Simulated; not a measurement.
## Al2Ru with a Al vacancy: unfolded bands

How much of the parent's band structure survives the defect in Al2Ru with a Al vacancy?

Program: an electronic-structure code. Level of theory: DFT, PBEsol, plane-wave PAW, default files, scalar-relativistic. Results are calculated unless marked as measured.

## Step 1: The host crystal

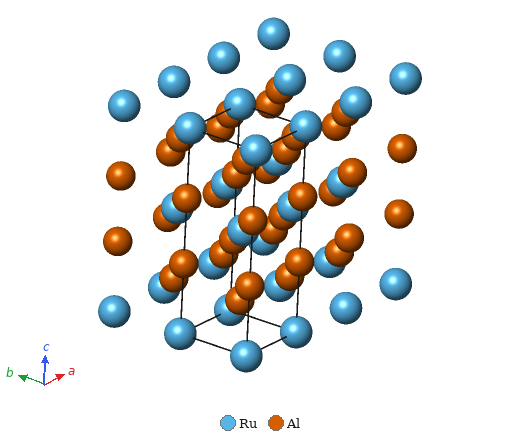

The starting structure, seen from a free direction (ruthenium blue, aluminium orange). 3×2×1 cells are drawn. This picture shows the conventional cell, with its axes. Some periodic images of atoms are drawn too.

## Step 2: The host crystal

The perfect host is the reference for the supercell.

input.yaml

```yaml
crystal:
  lattice:
    - [-1.56042162, 1.56042162, 4.22180559]
    - [1.56042162, -1.56042162, 4.22180559]
    - [1.56042162, 1.56042162, -4.22180559]
  atoms:
    - { symbol: Ru, position: [0.0, 0.0, 0.0] }
    - { symbol: Al, position: [0.34079781, 0.34079781, 0.0] }
    - { symbol: Al, position: [0.65920219, 0.65920219, 0.0] }
kpoints:
  mp_grid: { grid: [10, 10, 10] }
scf:
  occupations: { method: fermi_dirac, width: 0.05 }
  n_extra_bands: 4
hamiltonian:
  xc: pbesol
  pseudopotentials: { kind: paw }
output:
  forces: true
  stress: true
```

Started as:

```console
$ dft run input.yaml --threads 4 --pin off --max-ram 12288MiB --backend cpu --events-out ev --progress --plain --runs-dir out
```

Numbers of over 12 decimals in the logs are rounded to 6 here.

What it wrote:

```text
basis.fft_grid_basis auto: the FFT boxes are laid along the combinations [[1, 0, 1], [0, 1, 1], [0, 0, 1]] of the cell's own vectors, 3.121, 3.121 and 4.764 Å long. The dense box has 24×24×32 points. Along the cell's own vectors, as sized, it would have 32×32×32, 1.78 times as many. Of the 16 symmetry operations that the crystal satisfies within crystal.symmetry.tolerance (time reversal apart; of a slab, those that k [...]
scf.n_extra_bands = 4 over 11 filled bands (N_el = 22.0): the run solves 15 bands
Engine: dft, x86_64-unknown-linux-gnu
Pseudopotentials: kind: paw
Pseudopotential: Ru, paw, valence charge 16, recommended cutoff 420 eV (normal), Ru.paw
Pseudopotential: Al, paw, valence charge 3, recommended cutoff 420 eV (normal), Al.paw
Functional definition: PBEsol
  exchange = pbesol_x
  correlation = pbesol_c
Crystal: 3 atoms, lattice volume = 41.119 Å³
Basis set: ecut = 420 eV, 795 PW (Γ), FFT grids on a1+a3, a2+a3, a3, exchange–correlation on 48×48×64 points (8 copies of the dense FFT grid, shifted against one another)
Bands: 15, of which v1, the nominal top of the filled ones, is band 11 counted from 1 (10 counted from 0)
Symmetry: 16 space group operations
Space group: I4/mmm (ITA 139), of the structure as read, at distance tolerance 3.5e-5 Å
k-points: 102 of 1000
Non-local potential: Ru, projectors of the file, l = 0: 3, l = 1: 2, l = 2: 2, l = 3: 1
Non-local potential: Al, projectors of the file, l = 0: 2, l = 1: 2, l = 2: 1
PAW form: soft (Blöchl's): semilocal exchange-correlation on the pseudo side does not see the compensation charge
PAW frozen core: Ru, regenerated for the run's functional, and the local potential with it (the file was generated under x = pbe(κ = 0.804, μ = 0.219515), c = pbe(β = 0.066725))
PAW frozen core: Al, regenerated for the run's functional, and the local potential with it (the file was generated under x = pbe(κ = 0.804, μ = 0.219515), c = pbe(β = 0.066725))
PAW one-centre angular grid: Ru, 590 points (default); XC on 64 Gauss nodes
PAW one-centre angular grid: Al, 110 points (default); XC on 64 Gauss nodes
Initial density: superposition of atomic densities (neutral atoms: chi_scale 0, normalization atom), corrected by the library's trained network
Initial wavefunctions: pseudopotential atomic-orbital guess
Functional: x = pbesol(κ = 0.804, μ = 0.123457), c = pbesol(β = 0.046)
SCF iter   1: F=—  HF=-6867.580121 eV  |F-HF|=—  |Δ(HF+E_count)|=         —  Δρ=8.38e-3  dr2=3.70e-2  ethr=1.77e-3  ⟨swp⟩=5.4  Hψ=8360  notcnv=0
preconditioner: auto → none  [insulator: Δε(μ)=0.247 eV  Ē_g=7.313 eV  σ=0.050 eV  W_gap=0.63  n_scr=10 (ndim 8)  ℏωp=21.7 eV  f_vac=0.000  D(μ)=0.14/eV (n_scr^D=0)  ε∞_Penn≈9.8]
SCF iter   2: F=—  HF=-6867.573452 eV  |F-HF|=—  |Δ(HF+E_count)|=   6.67e-3  Δρ=2.11e-3  dr2=1.74e-3  ethr=1.68e-4  ⟨swp⟩=2.0  Hψ=2660  notcnv=0
SCF iter   3: F=—  HF=-6867.573126 eV  |F-HF|=—  |Δ(HF+E_count)|=   3.26e-4  Δρ=5.08e-4  dr2=5.89e-5  ethr=7.93e-6  ⟨swp⟩=2.3  Hψ=2303  notcnv=0
SCF iter   4: F=—  HF=-6867.573119 eV  |F-HF|=—  |Δ(HF+E_count)|=   7.04e-6  Δρ=5.75e-5  dr2=1.23e-6  ethr=2.68e-7  ⟨swp⟩=1.9  Hψ=2032  notcnv=0
iter 5 did not close the SCF: its close was put off for the readings that it lacked (scf_convergence_deferred on its scf_iter line)
SCF iter   5: F=-6867.573119 eV  HF=-6867.573119 eV  |F-HF|=4.81e-9  |Δ(HF+E_count)|=   4.15e-7  Δρ=1.25e-5  dr2=3.07e-8  ethr=5.60e-9  ⟨swp⟩=2.5  Hψ=2480  notcnv=0
SCF iter   6: F=-6867.573119 eV  HF=-6867.573119 eV  |F-HF|=2.92e-10  |Δ(HF+E_count)|=  5.35e-10  Δρ=3.42e-6  dr2=1.70e-9  ethr=1.39e-10  ⟨swp⟩=1.9  Hψ=4841  notcnv=0
SCF 1 converged in 6 iterations: F = -6867.573119 eV  dr2 = 1.70e-9
  greatest PAW one-centre occupation: 0.999 electrons in one spin orbital (limit 2), on the Ru atom at site 0 (counted from 0), in its partial waves of l = 0
SCF converged after 6 iterations
Free energy (F): -6867.573119 eV
Harris-Foulkes:  -6867.573119 eV  (|F-HF|=2.92e-10)
Internal energy: -6867.571001 eV  (E = F + TS)
E sigma→0 (E₀):  -6867.572060 eV
Entropy (-TS):   -0.002118 eV (-0.706 meV/atom)
Fermi energy:    14.008242 eV
--- Per-component energies (eV) ---
  E_band       = -145.788730
  E_kinetic    = 566.617181
  E_local      = -2145.287917  (includes V_loc(G=0)·N_el)
  E_nonlocal   = 366.013624
  E_hartree    = 799.139460
  E_xc         = -271.101389
  E_vxc        = -300.654819  (∫ρ·V_xc dr)
  E_paw        = -4309.859736  (= ΣΔE_a)
  E_vpaw       = -230.756057  (= ΣTr[D̂ρ^β])
  E_aug_tail   = -0.000193  (compensation charges beyond the density's cutoff)
  E_ewald      = -1873.383606
  E_core_change = 0.291574  (= ΣΔE_core)
  E_smearing   = -0.002118  (= −TS)
  E_closure    = -0.000000  (closes the sum)
  Σ components = -6867.573119   (vs F -6867.573119, Δ=0.00e0)
--- Forces (eV/Å), atoms counted from 1 ---
  atom   1  Ru    -0.00000000     0.00000000     0.00000000
  atom   2  Al     0.00000000     0.00000000     0.04901668
  atom   3  Al     0.00000000     0.00000000    -0.04901668
  max |Σ_I F_I| component: 2.78e-17 eV/Å
--- Stress (GPa, compression-positive) ---
       -0.176699      -0.000000       0.000000
       -0.000000      -0.176699       0.000000
        0.000000       0.000000      -0.922460
  P = ⅓ Tr σ = -0.4253 GPa (-4.253 kbar)
```

Wall time 0.94 s (4 threads of Intel Xeon Platinum 8488C (Sapphire Rapids), shared host); peak memory 0.44 GiB; 2.8 s of CPU time.

In the SCF lines HF is the Harris–Foulkes energy and dr2 the Hartree energy of the density residual, in eV; the loop may stop once dr2 is under the threshold and the program's other checks hold. Hψ counts applications of the Hamiltonian.

Numbers from this step:

* free energy: -6867.5731 eV
* energy at zero smearing: -6867.5721 eV
* smearing term TS: 0.002118 eV
* Fermi energy: 14.01 eV
* symmetry operations: 16
* pressure: -0.4253 GPa

The run ends at a pressure of -0.43 GPa, with forces up to 0.049 eV/Å.

## Step 3: Relaxing the atoms

System of this step: Al15Ru8. The cell holds 23 atoms: 8 Ru and 15 Al. Its edges and angles: a = 6.242 Å, b = 6.978 Å, c = 9.002 Å, α = 108.1°, β = 90.0°, γ = 116.6°. It derives from Al2Ru. How the cell was made: vacancy; removed: Al. Nearest the centre at fractional (0.415, 0.330, 0.159): Ru3 at 2.58 Å, Ru1 at 2.58 Å, Ru2 at 2.58 Å, Ru5 at 2.58 Å, Al13 at 2.69 Å, Al11 at 2.69 Å, Al10 at 2.69 Å, Al9 at 2.69 Å.

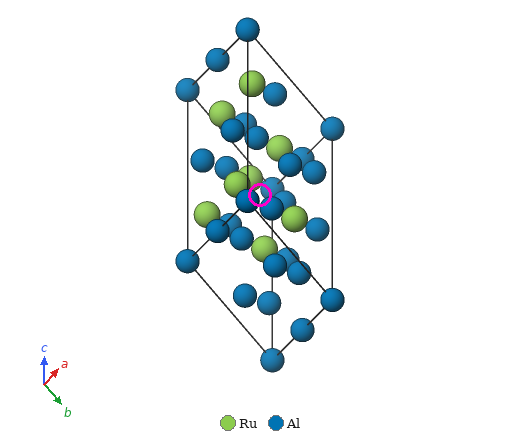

The cell of this step (ruthenium green, aluminium blue). A ring marks the centre wherever it is empty. Some periodic images of atoms are drawn too.

Atoms near a foreign or missing neighbour move off the ideal sites, so they are relaxed first.

input.yaml

```yaml
crystal:
  lattice:
    - [-6.24168648, 0.0, 0.0]
    - [3.12084324, -6.24168648, 0.0]
    - [0.0, 3.12084324, 8.44361118]
  atoms:
    - { symbol: Ru, position: [0.75, 0.5, 0.0] }
    - { symbol: Ru, position: [0.25, 0.5, 0.0] }
    - { symbol: Ru, position: [0.5, 0.0, 0.0] }
    - { symbol: Ru, position: [0.5, 0.5, 0.5] }
    - { symbol: Ru, position: [0.0, 0.0, 0.0] }
    - { symbol: Ru, position: [0.0, 0.5, 0.5] }
    - { symbol: Ru, position: [0.75, 0.0, 0.5] }
    - { symbol: Ru, position: [0.25, 0.0, 0.5] }
    - { symbol: Al, position: [0.8351994525, 0.670398905, 0.34079781] }
    - { symbol: Al, position: [0.3351994525, 0.670398905, 0.34079781] }
    - { symbol: Al, position: [0.5851994525, 0.170398905, 0.34079781] }
    - { symbol: Al, position: [0.5851994525, 0.670398905, 0.84079781] }
    - { symbol: Al, position: [0.0851994525, 0.170398905, 0.34079781] }
    - { symbol: Al, position: [0.0851994525, 0.670398905, 0.84079781] }
    - { symbol: Al, position: [0.8351994525, 0.170398905, 0.84079781] }
    - { symbol: Al, position: [0.3351994525, 0.170398905, 0.84079781] }
    - { symbol: Al, position: [0.9148005475, 0.829601095, 0.65920219] }
    - { symbol: Al, position: [0.4148005475, 0.829601095, 0.65920219] }
    - { symbol: Al, position: [0.6648005475, 0.329601095, 0.65920219] }
    - { symbol: Al, position: [0.6648005475, 0.829601095, 0.15920219] }
    - { symbol: Al, position: [0.1648005475, 0.329601095, 0.65920219] }
    - { symbol: Al, position: [0.1648005475, 0.829601095, 0.15920219] }
    - { symbol: Al, position: [0.9148005475, 0.329601095, 0.15920219] }
kpoints:
  mp_grid: { grid: [6, 6, 4] }
scf:
  occupations: { method: fermi_dirac, width: 0.05 }
  n_extra_bands: 24
hamiltonian:
  xc: pbesol
  pseudopotentials: { kind: paw }
output:
  forces: true
relax:
  f_tol: 0.04
  max_steps: 40
```

What it wrote:

```text
[...]
Crystal: 23 atoms, lattice volume = 328.952 Å³
Basis set: ecut = 420 eV, 6453 PW (Γ), exchange–correlation on 90×96×128 points (8 copies of the dense FFT grid, shifted against one another)
Bands: 111, of which v1, the nominal top of the filled ones, is band 87 counted from 1 (86 counted from 0)
Symmetry: 2 space group operations
[...]
k-points: 47 of 144 (time reversal used)
[...]
SCF iter   1: F=—  HF=-54412.784494 eV  |F-HF|=—  |Δ(HF+E_count)|=         —  Δρ=5.73e-3  dr2=3.59e-1  ethr=1.77e-3  ⟨swp⟩=5.9  Hψ=20345  notcnv=0  defer=237
[...]
SCF iter   6: F=-54412.742670 eV  HF=-54412.742673 eV  |F-HF|=2.72e-6  |Δ(HF+E_count)|=   1.41e-5  Δρ=1.90e-5  dr2=3.33e-6  ethr=2.31e-8  ⟨swp⟩=2.9  Hψ=16529  notcnv=0
SCF 1 converged in 6 iterations: F = -54412.742670 eV  dr2 = 3.33e-6
[...]
relax step   1: F+E_penalty+E_count = -54412.74267039 eV  Δ(F+E_penalty+E_count) = +0.000e0 eV  max|allowed force component| = 1.292e0 eV/Å  Δτ_max = 0.0000 Å  (6 SCF iters, dr2 threshold 4.00e-5 eV, accepted)
[...]
iter 1 solved again at ethr=3.07e-4 eV; its pass at ethr=3.10e-3 eV (dr2=5.31e-1 eV) is discarded
[...]
SCF iter   6: F=-54413.229604 eV  HF=-54413.229624 eV  |F-HF|=2.08e-5  |Δ(HF+E_count)|=   4.35e-5  Δρ=5.44e-5  dr2=2.44e-5  ethr=5.78e-8  ⟨swp⟩=3.0  Hψ=15779  notcnv=0
SCF 2 converged in 6 iterations: F = -54413.229604 eV  dr2 = 2.44e-5
relax step   2: F+E_penalty+E_count = -54413.22960350 eV  Δ(F+E_penalty+E_count) = -4.869e-1 eV  max|allowed force component| = 4.739e-1 eV/Å  Δτ_max = 0.1579 Å  (6 SCF iters, dr2 threshold 1.00e-4 eV, accepted)
SCF iter   1: F=—  HF=-54413.353863 eV  |F-HF|=—  |Δ(HF+E_count)|=         —  Δρ=4.95e-3  dr2=1.30e-1  ethr=6.91e-4  ⟨swp⟩=4.1  Hψ=10509  notcnv=0  defer=621
[...]
SCF iter   6: F=-54413.325306 eV  HF=-54413.325306 eV  |F-HF|=5.74e-7  |Δ(HF+E_count)|=   2.93e-6  Δρ=1.74e-5  dr2=1.36e-6  ethr=8.11e-9  ⟨swp⟩=4.0  Hψ=15746  notcnv=0
SCF 3 converged in 6 iterations: F = -54413.325306 eV  dr2 = 1.36e-6
relax step   3: F+E_penalty+E_count = -54413.32530559 eV  Δ(F+E_penalty+E_count) = -9.570e-2 eV  max|allowed force component| = 2.996e-1 eV/Å  Δτ_max = 0.0640 Å  (6 SCF iters, dr2 threshold 1.40e-5 eV, accepted)
[...]
relax step   4: F+E_penalty+E_count = -54413.35038000 eV  Δ(F+E_penalty+E_count) = -2.507e-2 eV  max|allowed force component| = 5.589e-2 eV/Å  Δτ_max = 0.0556 Å  (6 SCF iters, dr2 threshold 1.21e-5 eV, accepted)
SCF iter   1: F=—  HF=-54413.352177 eV  |F-HF|=—  |Δ(HF+E_count)|=         —  Δρ=4.99e-4  dr2=1.59e-3  ethr=1.08e-5  ⟨swp⟩=2.3  Hψ=9681  notcnv=0  defer=612
[...]
SCF iter   6: F=-54413.351556 eV  HF=-54413.351556 eV  |F-HF|=1.10e-8  |Δ(HF+E_count)|=   1.53e-8  Δρ=1.18e-6  dr2=1.42e-8  ethr=5.78e-11  ⟨swp⟩=3.7  Hψ=13964  notcnv=0
SCF 5 converged in 6 iterations: F = -54413.351556 eV  dr2 = 1.42e-8
relax step   5: F+E_penalty+E_count = -54413.35155639 eV  Δ(F+E_penalty+E_count) = -1.176e-3 eV  max|allowed force component| = 6.236e-3 eV/Å  Δτ_max = 0.0088 Å  (6 SCF iters, accepted)
SCF converged after 6 iterations
Free energy (F): -54413.351556 eV
[...]
Internal energy: -54413.286496 eV  (E = F + TS)
E sigma→0 (E₀):  -54413.319026 eV
Entropy (-TS):   -0.065060 eV (-2.829 meV/atom)
Fermi energy:    13.129764 eV
[...]
--- Forces (eV/Å), atoms counted from 1 ---
  atom   1  Ru     0.00393831    -0.00284704     0.00055345
  atom   2  Ru    -0.00393831    -0.00284704     0.00055345
  atom   3  Ru     0.00205075     0.00338005     0.00002126
  atom   4  Ru     0.00000000     0.00207958     0.00028129
  atom   5  Ru    -0.00205075     0.00338005     0.00002126
  atom   6  Ru     0.00000000    -0.00058513     0.00271191
  atom   7  Ru     0.00000000    -0.00515433     0.00481444
  atom   8  Ru     0.00000000     0.00354891    -0.00303890
  atom   9  Al     0.00130049    -0.00468387     0.00354521
  atom  10  Al    -0.00130049    -0.00468387     0.00354521
  atom  11  Al     0.00395031     0.00623635     0.00348606
  atom  12  Al     0.00000000    -0.00445021    -0.00608246
  atom  13  Al    -0.00395031     0.00623635     0.00348606
  atom  14  Al     0.00000000     0.00025248    -0.00180976
  atom  15  Al     0.00000000    -0.00026644     0.00099771
  atom  16  Al     0.00000000     0.00235993    -0.00014299
  atom  17  Al    -0.00120591    -0.00397541    -0.00196784
  atom  18  Al     0.00120591    -0.00397541    -0.00196784
  atom  19  Al    -0.00243743     0.00451277    -0.00241879
  atom  20  Al     0.00000000    -0.00148621     0.00108211
  atom  21  Al     0.00243743     0.00451277    -0.00241879
  atom  22  Al     0.00000000    -0.00304773    -0.00009584
  atom  23  Al     0.00000000     0.00150372    -0.00508818
  max |Σ_I F_I| component: 6.80e-5 eV/Å
--- Relaxed structure (5 steps of the walk, 5 accepted, 0 SCFs on fresh bases) ---
  F+E_penalty+E_count = -54413.35155639 eV   max|allowed force component| = 6.236e-3 eV/Å
  atoms:
    - { symbol: Ru, position: [0.753235, 0.502831, 0.00176487] }
    - { symbol: Ru, position: [0.249596, 0.502831, 0.00176487] }
    - { symbol: Ru, position: [0.501032, -0.00145302, 0.00174278] }
    - { symbol: Ru, position: [0.505966, 0.511932, 0.521194] }
    - { symbol: Ru, position: [-0.00248544, -0.00145302, 0.00174278] }
    - { symbol: Ru, position: [-0.000537222, 0.498926, 0.499394] }
    - { symbol: Ru, position: [0.748355, -0.00329054, 0.491455] }
    - { symbol: Ru, position: [0.245537, -0.00892568, 0.483940] }
    - { symbol: Al, position: [0.805683, 0.647067, 0.332695] }
    - { symbol: Al, position: [0.341385, 0.647067, 0.332695] }
    - { symbol: Al, position: [0.577144, 0.186330, 0.332369] }
    - { symbol: Al, position: [0.588280, 0.676561, 0.843210] }
    - { symbol: Al, position: [0.109187, 0.186330, 0.332369] }
    - { symbol: Al, position: [0.083944, 0.667888, 0.846111] }
    - { symbol: Al, position: [0.836199, 0.172397, 0.846185] }
    - { symbol: Al, position: [0.343073, 0.186146, 0.872947] }
    - { symbol: Al, position: [0.929476, 0.839326, 0.656308] }
    - { symbol: Al, position: [0.409850, 0.839326, 0.656308] }
    - { symbol: Al, position: [0.657026, 0.316783, 0.656292] }
    - { symbol: Al, position: [0.667289, 0.834579, 0.159553] }
    - { symbol: Al, position: [0.159757, 0.316783, 0.656292] }
    - { symbol: Al, position: [0.162843, 0.825685, 0.161149] }
    - { symbol: Al, position: [0.913366, 0.326733, 0.153317] }
```

Run time: 1.7 min. Hardware: 4 threads; peak memory 1.9 GiB.

This run has no spin polarisation although its electron count is odd.

The steps of the relaxation:

```csv
step,energy less that of the first step (eV),largest force component (eV/Å)
1,0.0000,1.2924
2,-0.4869,0.4739
3,-0.5826,0.2996
4,-0.6077,0.0559
5,-0.6089,0.0062
```

The run keeps the 2 symmetry operations that it works with, so distortions that break them were not tested.

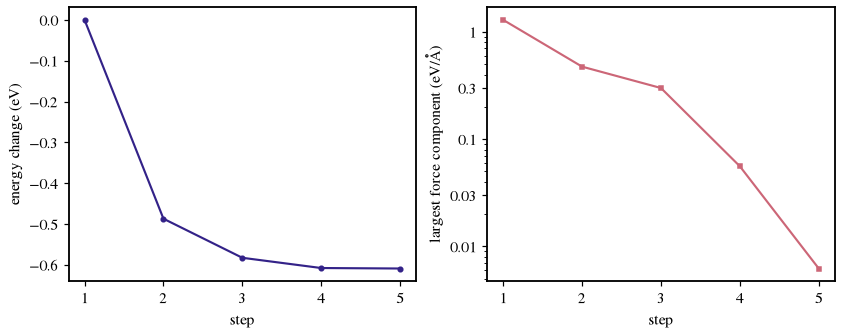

Energy and largest force along the relaxation.

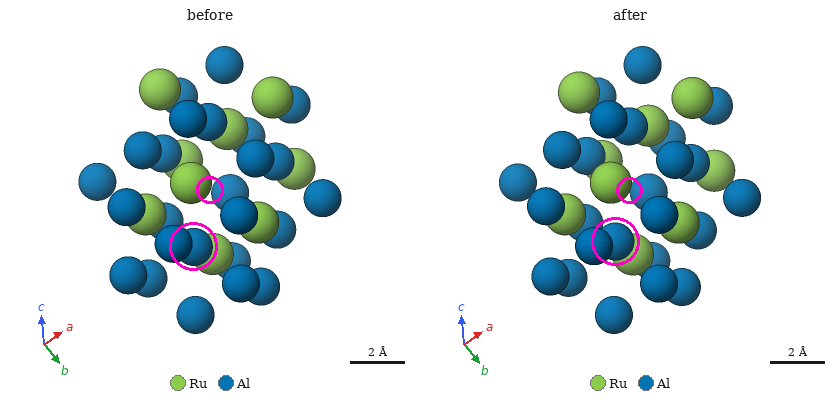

Before and after: the atoms that start within 5 Å of the centre. Al16, which moves most, is ringed if it is among them. A ring with no atom in it marks the empty centre.

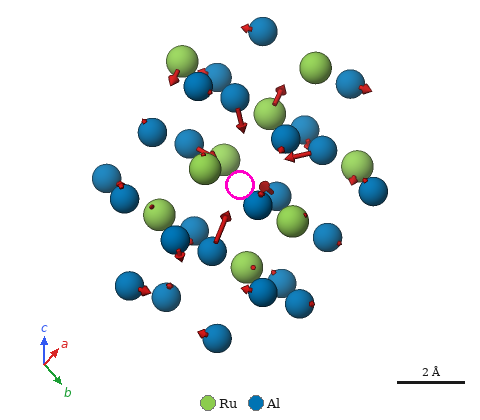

Displacements in the relaxation near the centre, exaggerated; the longest in the cell stands for 0.27 Å. A ring marks the centre wherever it is empty.

The atoms that moved most (Å):

```csv
atom,dx,dy,dz,length
Al16,0.000,0.002,0.271,0.271
Ru4,0.000,-0.008,0.179,0.179
Al9,0.111,0.120,-0.068,0.178
Al10,-0.111,0.120,-0.068,0.178
Al11,0.100,-0.126,-0.071,0.176
Al13,-0.100,-0.126,-0.071,0.176
Ru8,0.000,0.006,-0.136,0.136
Al18,0.061,-0.070,-0.024,0.096
```

The relaxed structure:

```cif
data_structure
_symmetry_space_group_name_H-M 'P 1'
_symmetry_Int_Tables_number 1
_cell_length_a 6.2417
_cell_length_b 6.9784
_cell_length_c 9.0019
_cell_angle_alpha 108.064
_cell_angle_beta 90.000
_cell_angle_gamma 116.565
_cell_volume 328.95
loop_
_atom_site_label
_atom_site_type_symbol
_atom_site_fract_x
_atom_site_fract_y
_atom_site_fract_z
_atom_site_occupancy
Ru1 Ru 0.75323 0.50283 0.00176 1
Ru2 Ru 0.24960 0.50283 0.00176 1
Ru3 Ru 0.50103 0.99855 0.00174 1
Ru4 Ru 0.50597 0.51193 0.52119 1
Ru5 Ru 0.99751 0.99855 0.00174 1
Ru6 Ru 0.99946 0.49893 0.49939 1
Ru7 Ru 0.74835 0.99671 0.49145 1
Ru8 Ru 0.24554 0.99107 0.48394 1
Al9 Al 0.80568 0.64707 0.33269 1
Al10 Al 0.34138 0.64707 0.33269 1
Al11 Al 0.57714 0.18633 0.33237 1
Al12 Al 0.58828 0.67656 0.84321 1
Al13 Al 0.10919 0.18633 0.33237 1
Al14 Al 0.08394 0.66789 0.84611 1
Al15 Al 0.83620 0.17240 0.84618 1
Al16 Al 0.34307 0.18615 0.87295 1
Al17 Al 0.92948 0.83933 0.65631 1
Al18 Al 0.40985 0.83933 0.65631 1
Al19 Al 0.65703 0.31678 0.65629 1
Al20 Al 0.66729 0.83458 0.15955 1
Al21 Al 0.15976 0.31678 0.65629 1
Al22 Al 0.16284 0.82569 0.16115 1
Al23 Al 0.91337 0.32673 0.15332 1
```

Numbers from this step:

- free energy: -54413.3516 eV
- energy at zero smearing: -54413.3190 eV
- smearing term TS: 0.06506 eV
- Fermi energy: 13.13 eV
- symmetry operations: 2

The relaxation ends 26 meV an atom lower, with a largest force component of 0.0062 eV/Å.

(Part 1 of 2 ends here.)

[Logs are printed without paths, hosts, clocks, repeated set-up lines and the standing remarks that a program may print on its own settings, such as how far it seeks lower states.]

[Hosts, paths, dates, database ids (printed as entryN), source tags and the programs' standing remarks are cut or masked in the printed files.]

[Maps of the electrostatic potential energy from the program leave out the sawtooth potential of an applied field or a dipole correction, so their vacuum need not be flat; work functions include it.]
